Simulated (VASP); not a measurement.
# Al (P-1) in VASP: further runs, part 2 of 2

VASP 6.6.1.

## Step 3: Density of states, r2SCAN+D3(BJ) (a zone-boundary wave of random shape, sigma 0.4 Å)

File INCAR:

```
PREC = Accurate ; ENCUT = 500
EDIFF = 1E-7 ; ISMEAR = -5
SIGMA = 0.1 ; LREAL = F
LASPH = T ; NELM = 60
ALGO = Normal ; ISIF = 2
LWAVE = F ; LCHARG = F
METAGGA = R2SCAN ; LMIXTAU = T
IVDW = 12 ; VDW_S6 = 1.0
VDW_S8 = 0.78981345 ; VDW_A1 = 0.49484001
VDW_A2 = 5.73083694 ; LORBIT = 11
NEDOS = 1001
```

File Al.cif:

```cif
data_Al
_cell_length_a 3.18243738
_cell_length_b 3.18243738
_cell_length_c 3.18243738
_cell_angle_alpha 90.00000000
_cell_angle_beta 90.00000000
_cell_angle_gamma 90.00000000
_space_group_name_H-M_alt 'P-1'
_space_group_name_Hall '-P 1'
_space_group_IT_number 2
loop_
_space_group_symop_operation_xyz
'x,y,z'
'-x,-y,-z'
loop_
_atom_site_label
_atom_site_type_symbol
_atom_site_symmetry_multiplicity
_atom_site_Wyckoff_symbol
_atom_site_fract_x
_atom_site_fract_y
_atom_site_fract_z
_atom_site_occupancy
Al1 Al 2 i 0.4254911700 0.3151724500 0.2858184800 1
```

File KPOINTS:

```
regular mesh
0
Gamma
  8 8 8
```

File POSCAR:

```
Al
 1.0000000000000000
     3.1824373800000001    0.0000000000000000    0.0000000000000000
     0.0000000000000000    3.1824373800000001    0.0000000000000000
     0.0000000000000000    0.0000000000000000    3.1824373800000001
 Al 
   2
Cartesian
  1.3540990042679346  1.0030165860261810  0.9095994146467824
  1.8283383757320657  2.1794207939738190  2.2728379653532178
```

Potentials or basis: VASP PAW PBE potentials, release 64 (Al).

Launch:

```bash
ase convert -i cif -o vasp Al.cif POSCAR
cat potpaw_PBE.64/Al/POTCAR > POTCAR
mpirun -np 1 vasp_std > vasp.out
```

OUTCAR:

```text
PREC = Accurate
   ENCUT = 500
   EDIFF = 1E-7
   ISMEAR = -5
   LREAL = F
   LASPH = T
   NELM = 60
   ISIF = 2
   METAGGA = R2SCAN
   IVDW = 12
   LORBIT = 11
 IVDW          = 12

 ion  position               nearest neighbor table
   1  0.425  0.315  0.286-   2 1.86   2 2.22   2 2.47   2 2.75   2 3.25
   2  0.575  0.685  0.714-   1 1.86   1 2.22   1 2.47   1 2.75   1 3.25

  LATTYP: Found a simple cubic cell.
 ALAT       =     3.1824373800

  Lattice vectors:

 A1 = (   3.1824373800,   0.0000000000,   0.0000000000)
 A2 = (   0.0000000000,   3.1824373800,   0.0000000000)
 A3 = (   0.0000000000,   0.0000000000,   3.1824373800)

Analysis of symmetry for initial positions (statically):
=====================================================================
 Subroutine PRICEL returns:
 Original cell was already a primitive cell.

 Routine SETGRP: Setting up the symmetry group for a
 simple cubic supercell.

 Subroutine GETGRP returns: Found  2 space group operations
 (whereof  2 operations were pure point group operations)
[... 179 lines left out ...]
      4       9.9521      0.00000
      5      10.1827      0.00000
      6      11.6762      0.00000
      7      13.5422      0.00000
[... 221 lines left out ...]
 k-point    24 :      -0.2500    0.0000    0.1250
  band No.  band energies     occupation
      1      -2.9640      2.00000
      2       5.0966      2.00000
      3       7.6189      1.65312
      4      10.6760      0.00000
      5      12.0162      0.00000
      6      15.0548      0.00000
      7      16.4792      0.00000

 [... further k-points ...]

------------------------ aborting loop because EDIFF is reached ----------------------------------------

 Edisp (eV)   -0.32636

 E8    (eV) :    -0.1156

  FORCE on cell =-STRESS in cart. coord.  units (eV):
  Direction    XX          YY          ZZ          XY          YZ          ZX
  --------------------------------------------------------------------------------------
  -------------------------------------------------------------------------------------
  Total      -0.42928    12.07046    17.28487     4.71277     6.30083     3.45159
  in kB     -21.33905   600.00471   859.20547   234.26504   313.20526   171.57325
  external pressure =      479.29 kB  Pullay stress =        0.00 kB

 VOLUME and BASIS-vectors are now :
 -----------------------------------------------------------------------------
  energy-cutoff  :      500.00
  volume of cell :       32.23
      direct lattice vectors                 reciprocal lattice vectors
     3.182437380  0.000000000  0.000000000     0.314224565  0.000000000  0.000000000
     0.000000000  3.182437380  0.000000000     0.000000000  0.314224565  0.000000000
     0.000000000  0.000000000  3.182437380     0.000000000  0.000000000  0.314224565

 POSITION                                       TOTAL-FORCE (eV/Angst)
 -----------------------------------------------------------------------------------
      1.35410      1.00302      0.90960        -4.788157     -8.786470     -6.706280
      1.82834      2.17942      2.27284         4.788157      8.786470      6.706280
 -----------------------------------------------------------------------------------
    total drift:                                0.000000      0.000000     -0.000000

  FREE ENERGIE OF THE ION-ELECTRON SYSTEM (eV)
  ---------------------------------------------------
  free  energy   TOTEN  =        -8.9592138453 eV

  energy  without entropy=       -8.9592138453  energy(sigma->0) =       -8.95921385

 total charge

# of ion       s       p       d       tot
------------------------------------------
    1        0.530   0.497   0.000   1.028
    2        0.530   0.497   0.000   1.028
--------------------------------------------------
tot          1.061   0.994   0.000   2.055
```

stdout:

```text
POSCAR found type information on POSCAR Al
 POSCAR found :  1 types and       2 ions
 scaLAPACK will be used
 -----------------------------------------------------------------------------
|                                                                             |
[... 23 lines left out ...]
|     occupations, so forces and stress will be inaccurate. We suggest        |
|     using a different smearing scheme ISMEAR = 1 or 2 for metals in         |
|     relaxations.                                                            |
|                                                                             |
 -----------------------------------------------------------------------------
```

It took 90 s on 1 thread of Intel Xeon Platinum 8488C (Sapphire Rapids), shared host; peak memory 0.18 GiB.

Results:

```
Free energy                                           : -8.9592 eV
Pressure                                              : 47.9 GPa
Largest force                                         : 12.046 eV/Å
Band gap on the k mesh                                : none (metal or under the smearing width)
Valence electrons inside the program's atomic spheres : Al 1.03
Dispersion energy per atom                            : -0.163 eV
```

Forces in eV/Å, atoms in the order of the input:
```
Al  -4.788 -8.786 -6.706
Al   4.788  8.786  6.706
```

Stress tensor (GPa, compression positive):
```
-2.13 23.43 17.16
23.43 60.00 31.32
17.16 31.32 85.92
```

States per cell in windows of 1 eV (zero at the Fermi level; states under -8 eV left out):
| from (eV) | total | Al1_p | Al2_p | Al1_s | Al2_s | Al1_d | Al2_d |
| --- | --- | --- | --- | --- | --- | --- | --- |
| -8.0 | 0.40 | 0.02 | 0.02 | 0.06 | 0.06 | 0.00 | 0.00 |
| -7.0 | 0.39 | 0.03 | 0.03 | 0.05 | 0.05 | 0.00 | 0.00 |
| -6.0 | 0.54 | 0.05 | 0.05 | 0.04 | 0.04 | 0.00 | 0.00 |
| -5.0 | 0.72 | 0.08 | 0.08 | 0.03 | 0.03 | 0.00 | 0.00 |
| -4.0 | 0.53 | 0.06 | 0.06 | 0.02 | 0.02 | 0.00 | 0.00 |
| -3.0 | 0.63 | 0.06 | 0.06 | 0.03 | 0.03 | 0.00 | 0.00 |
| -2.0 | 0.71 | 0.07 | 0.07 | 0.04 | 0.04 | 0.00 | 0.00 |
| -1.0 | 0.80 | 0.08 | 0.08 | 0.04 | 0.04 | 0.00 | 0.00 |
| 0.0 | 0.76 | 0.08 | 0.08 | 0.04 | 0.04 | 0.00 | 0.00 |
| 1.0 | 0.90 | 0.11 | 0.11 | 0.04 | 0.04 | 0.00 | 0.00 |
| 2.0 | 0.82 | 0.10 | 0.10 | 0.03 | 0.03 | 0.00 | 0.00 |
| 3.0 | 0.84 | 0.10 | 0.10 | 0.03 | 0.03 | 0.00 | 0.00 |
| 4.0 | 1.03 | 0.11 | 0.11 | 0.03 | 0.03 | 0.00 | 0.00 |
| 5.0 | 0.78 | 0.08 | 0.08 | 0.02 | 0.02 | 0.00 | 0.00 |
| 6.0 | 1.07 | 0.10 | 0.10 | 0.03 | 0.03 | 0.00 | 0.00 |
| 7.0 | 0.78 | 0.08 | 0.08 | 0.02 | 0.02 | 0.00 | 0.00 |

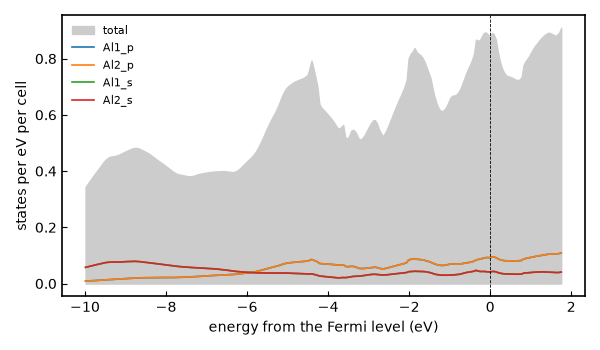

Density of states, up to where the computed bands end.

Caveat: the pressure on the cell as given is tens of GPa; the PAW data sets were made with another functional, which shifts forces and pressure a little; tetrahedron occupations give inexact forces and stress in metals.
